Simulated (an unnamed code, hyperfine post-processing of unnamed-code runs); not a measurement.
# 7Li NMR of paramagnetic LiFeP2O7, part 2 of 2

Aim: the shifts that the unpaired electrons of Fe give to the NMR lines of 7Li, 31P and 17O in LiFeP2O7 at 330 K.

DFT, PBEsol+U, plane-wave PAW, default files, collinear spin, scalar-relativistic.

So far, absolute magnetization (μB): step 2 (all moments parallel) 10.0.

**3. Spin flips**

Above the ordering point the moments are not free: their couplings set the Weiss constant, which scales every shift. Reversing one ion measures these couplings, and shows at once how much of each shift that ion sends.

Input file input.yaml:

```yaml
crystal:
  lattice:
    - [3.273295, -4.169542, 0.0]
    - [3.273295, 4.169542, 0.0]
    - [-2.16821, 0.0, 8.814753]
  atoms:
    - { symbol: Fe, position: [0.6858337608, 0.3284926953, 0.4974806272], spin: -3.9 }
    - { symbol: Fe, position: [0.3284926953, 0.6858337608, 0.9974806272], spin: 3.9 }
    - { symbol: P, position: [0.7896923604, 0.7843981263, 0.7970458751] }
    - { symbol: P, position: [0.2084768525, 0.2268363018, 0.7004022653] }
    - { symbol: P, position: [0.2268363018, 0.2084768525, 0.2004022653] }
    - { symbol: P, position: [0.7843981263, 0.7896923604, 0.2970458751] }
    - { symbol: O, position: [0.391493159, 0.0636633161, 0.1094891727] }
    - { symbol: O, position: [0.6113638682, 0.8999143369, 0.8909824587] }
    - { symbol: O, position: [0.3703424253, 0.3794470237, 0.85653518] }
    - { symbol: O, position: [0.6570218413, 0.9706090845, 0.3909231178] }
    - { symbol: O, position: [0.0215255691, 0.9660854399, 0.240231306] }
    - { symbol: O, position: [0.6045547936, 0.627383666, 0.1481156092] }
    - { symbol: O, position: [0.8999143369, 0.6113638682, 0.3909824587] }
    - { symbol: O, position: [0.0636633161, 0.391493159, 0.6094891727] }
    - { symbol: O, position: [0.0820620558, 0.367457456, 0.108151088] }
    - { symbol: O, position: [0.367457456, 0.0820620558, 0.608151088] }
    - { symbol: O, position: [0.627383666, 0.6045547936, 0.6481156092] }
    - { symbol: O, position: [0.9706090845, 0.6570218413, 0.8909231178] }
    - { symbol: O, position: [0.9660854399, 0.0215255691, 0.740231306] }
    - { symbol: O, position: [0.3794470237, 0.3703424253, 0.35653518] }
    - { symbol: Li, position: [0.2828628707, 0.6804859969, 0.5106442999] }
    - { symbol: Li, position: [0.6804859969, 0.2828628707, 0.0106442999] }
magnetization:
  spin_polarized: true
kpoints:
  mp_grid: { grid: [4, 4, 3] }
scf:
  lower_state_search: "off"
  occupations: { method: fermi_dirac, width: 0.02 }
hamiltonian:
  xc: pbesol
  hubbard: [{ species: Fe, l: d, u_eff: 4 }]
output:
  efg:
    contact_densities: true
    quadrupole_moments_barn: { O: -0.02558, Li: -0.0401 }
  forces: false
```

On the command line:

```
> dft run input.yaml --threads 8 --pin off --max-ram 16384MiB --backend cpu --events-out ev --progress --plain --runs-dir out
```

Output:

```text
[a pick of lines, long numbers rounded; other set-up, energy and force rows are left out]
[...]
atom   1  Fe V_zz =    +6.781337   η = 0.4195   by run symmetry: allowed
[...]
atom   2  Fe V_zz =    +6.781332   η = 0.4195   by run symmetry: allowed
[...]
atom   3  P  V_zz =    +5.362137   η = 0.0672   by run symmetry: allowed
[...]
atom   4  P  V_zz =    +6.511513   η = 0.2044   by run symmetry: allowed
[...]
atom   5  P  V_zz =    +6.511510   η = 0.2044   by run symmetry: allowed
[...]
atom   6  P  V_zz =    +5.362144   η = 0.0672   by run symmetry: allowed
[...]
atom   7  O  V_zz =    +9.760333   η = 0.3963   by run symmetry: allowed   C_q = -6.0370 MHz
[...]
atom   8  O  V_zz =    +9.347830   η = 0.4416   by run symmetry: allowed   C_q = -5.7818 MHz
[...]
atom   9  O  V_zz =    +9.706325   η = 0.4754   by run symmetry: allowed   C_q = -6.0036 MHz
[...]
atom  12  O  V_zz =    +9.798162   η = 0.4248   by run symmetry: allowed   C_q = -6.0604 MHz
[...]
atom  13  O  V_zz =    +9.347823   η = 0.4416   by run symmetry: allowed   C_q = -5.7818 MHz
[...]
atom  14  O  V_zz =    +9.760327   η = 0.3963   by run symmetry: allowed   C_q = -6.0370 MHz
[...]
atom  15  O  V_zz =    +8.927900   η = 0.5368   by run symmetry: allowed   C_q = -5.5221 MHz
[...]
atom  16  O  V_zz =    +8.927893   η = 0.5368   by run symmetry: allowed   C_q = -5.5221 MHz
[...]
atom  17  O  V_zz =    +9.798153   η = 0.4248   by run symmetry: allowed   C_q = -6.0604 MHz
[...]
atom  18  O  V_zz =   +10.160755   η = 0.2473   by run symmetry: allowed   C_q = -6.2846 MHz
[...]
atom  19  O  V_zz =   +15.135600   η = 0.1047   by run symmetry: allowed   C_q = -9.3617 MHz
[...]
atom  20  O  V_zz =    +9.706311   η = 0.4754   by run symmetry: allowed   C_q = -6.0036 MHz
[...]
atom  21  Li V_zz =    +0.098329   η = 0.8002   by run symmetry: allowed   C_q = -0.0953 MHz
[...]
atom  22  Li V_zz =    +0.098330   η = 0.8002   by run symmetry: allowed   C_q = -0.0953 MHz
[...]
Occupation matrices written to <dir>
```

Run time: 29 s. Hardware: 8 threads of Arm Neoverse V1, shared host; peak memory 1.9 GiB.

The parallel state has -20122.2634 eV at zero smearing. Each flip reverses one ion with all its periodic images. It gives an energy and, by half the change of the contact field, the share of that set of ions in each shift at 330 K (ppm; atoms of one site can get unlike shares):

```
atom reversed  energy (eV)  change (meV)        Li         P(1)         P(2)         O(1)         O(2)         O(3)         O(4)
          Fe1  -20122.2820         -18.6  56 / 175  4940 / 9560  4180 / 4600  233 / 24500  760 / 22600  437 / 25400  288 / 28200
```

In mean-field theory Θ = ΔE (S + 1) / (6 S k_B): Θ = -50 K. Couplings between an ion and its own images are missing, and in this cell images lie no farther than 1.2 times the shortest distance between magnetic ions, so couplings that may matter are lost and this Θ is not relied on. Θ = 0 is used for the shifts.

**4. Cost against result**

Spin transfer to the ligands hangs on how far the functional delocalises the open shell, so other levels show how much the fields depend on it.

Contact fields (T) with all moments parallel; times on 8 threads of Arm Neoverse V1, shared host. Each level takes the cutoff that its files ask for.

```
            level  moment (μB)  time      Li  P(1)  P(2)  O(1)  O(2)  O(3)
PBEsol +U Fe 4 eV        10.00  30 s  0.0488  3.05  1.85  5.21  4.91  5.44
PBEsol +U Fe 3 eV        10.00  25 s  0.0518  3.16  1.91  5.41  5.11  5.64
r2SCAN +U Fe 2 eV        10.00  43 s  0.0302  2.99  1.72  6.10  5.87  6.48
```

**5. From fields to shifts**

The shift is δ = B · g μB (S + 1) / (3 k_B (T − Θ)) with g = 2; at 330 K and Θ = 0 K one tesla gives 4749 ppm. The anisotropy is a sum over point dipoles on the Fe ions, scaled alike; on atoms bound to Fe, spin in their own p shell adds an anisotropy that this leaves out.

| site | nucleus | δ_iso (ppm) | with the calculated Θ | reduced anisotropy (ppm) | asymmetry |
| --- | --- | --- | --- | --- | --- |
| Li | 7Li | 232 | 201 | -1100 | 0.62 |
| P(1) | 31P | 14500 | 12600 | -656 | 0.60 |
| P(2) | 31P | 8780 | 7620 | -633 | 0.32 |
| O(1) | 17O | 24700 | 21500 | 5280 | 0.20 |
| O(2) | 17O | 23300 | 20300 | 4470 | 0.06 |
| O(3) | 17O | 25800 | 22400 | 5290 | 0.08 |
| O(4) | 17O | 28500 | 24700 | 5900 | 0.15 |
| O(5) | 17O | 4000 | 3470 | -1020 | 0.80 |
| O(6) | 17O | 27100 | 23500 | 5640 | 0.04 |
| O(7) | 17O | 13800 | 12000 | 3190 | 0.09 |

The reduced anisotropy is δ_zz − δ_iso, with zz the principal value farthest from δ_iso. The Weiss constant adds its own doubt: exchange couplings from semilocal functionals with a U can miss even their sign, and a Θ lower by 100 K would lower every shift by 23 %.

7Li MAS at 4.7 T (77.8 MHz), 40 kHz, 330 K; contact and dipolar shift alone, no orbital or quadrupolar part; lines under 1.5 % of the strongest are left out. Lines of the NMR spectrum (strongest = 100):

| position (ppm) | label | intensity |
| --- | --- | --- |
| -1310.9 | Li -3 | 2.4 |
| -796.6 | Li -2 | 14 |
| -282.3 | Li -1 | 36 |
| 231.9 | Li centre | 100 |
| 746.2 | Li +1 | 52 |
| 1260.5 | Li +2 | 8.3 |

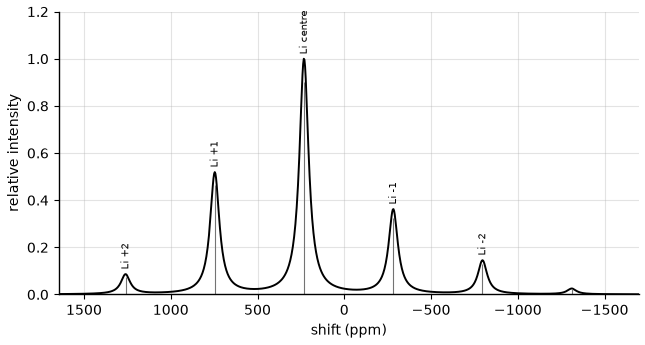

The NMR spectrum, broadened with Lorentzians of width 64 ppm; bars mark the lines.

31P MAS at 4.7 T (81.1 MHz), 40 kHz, 330 K; contact and dipolar shift alone, no orbital or quadrupolar part; lines under 1.5 % of the strongest are left out. NMR lines, with heights relative to the strongest:

```csv
position (ppm),label,intensity
7793.3,P(2) -2,3.0
8286.7,P(2) -1,10
8780.0,P(2) centre,100
9273.3,P(2) +1,14
13515.7,P(1) -2,3.1
14009.0,P(1) -1,12
14502.4,P(1) centre,96
14995.7,P(1) +1,15
15489.0,P(1) +2,1.7
```

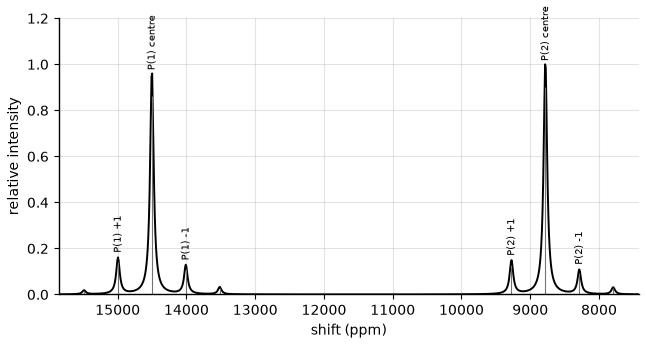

The NMR spectrum, broadened with Lorentzians of width 62 ppm; bars mark the lines.

**6. Summary of results**

| Property | Result |
| --- | --- |
| spin of Fe | 2.50 |
| Weiss constant, mean field (rough, not used) | -50 K |
| 7Li contact shift at 330 K, Θ = 0 K | 232 ppm |
| 31P contact shift at 330 K, Θ = 0 K | 14500, 8780 ppm |
| 17O contact shift at 330 K, Θ = 0 K | 24700, 23300, 25800, 28500, 4000, 27100, 13800 ppm |

What this shows: At 330 K the Fe moments shift 7Li on Li by 232 ppm, 31P on P(1) by 14500 ppm, 31P on P(2) by 8780 ppm, 17O on O(1) by 24700 ppm, 17O on O(2) by 23300 ppm and 17O on O(3) by 25800 ppm, scaled with a pure Curie law. No measured Weiss constant is at hand, and the one from single flips is too rough to scale with, so the shifts are given for a pure Curie law; each 30 K of Θ would move them by about 9 %. The calculated Θ of -50 K would multiply them by 0.87. Over the levels shown that keep the moment, the field at Li runs from 0.0302 T (r2SCAN +U Fe 2 eV) to 0.0518 T (PBEsol +U Fe 3 eV). 1 further run of this session (trial settings, or flips that did not finish) is not shown. All this holds only well above the ordering temperature and the strongest exchange, neither of which is computed. The orbital (chemical) shift and the pseudocontact shift from g anisotropy are not included. For anions bound to the magnetic ion the point-dipole anisotropy lacks the spin in their own p orbitals, and their lines are broad and relax fast. On O(5) and O(7) total and valence fields differ by over a quarter of the total (by up to 0.28 times the total); that core part hangs on the functional and on the program's treatment of the cores, and where it exceeds the total neither size nor sign of the shift is settled. The dipole sum is for a spherical crystallite; bulk susceptibility, which broadens real lines, and quadrupolar couplings are left out.

[Logs are printed without paths, hosts, clocks, repeated set-up lines and the standing remarks that a program may print on its own settings, such as how far it seeks lower states.]

[Hosts, paths, dates, database ids (printed as entryN), source tags and the programs' standing remarks are cut or masked in the printed files.]
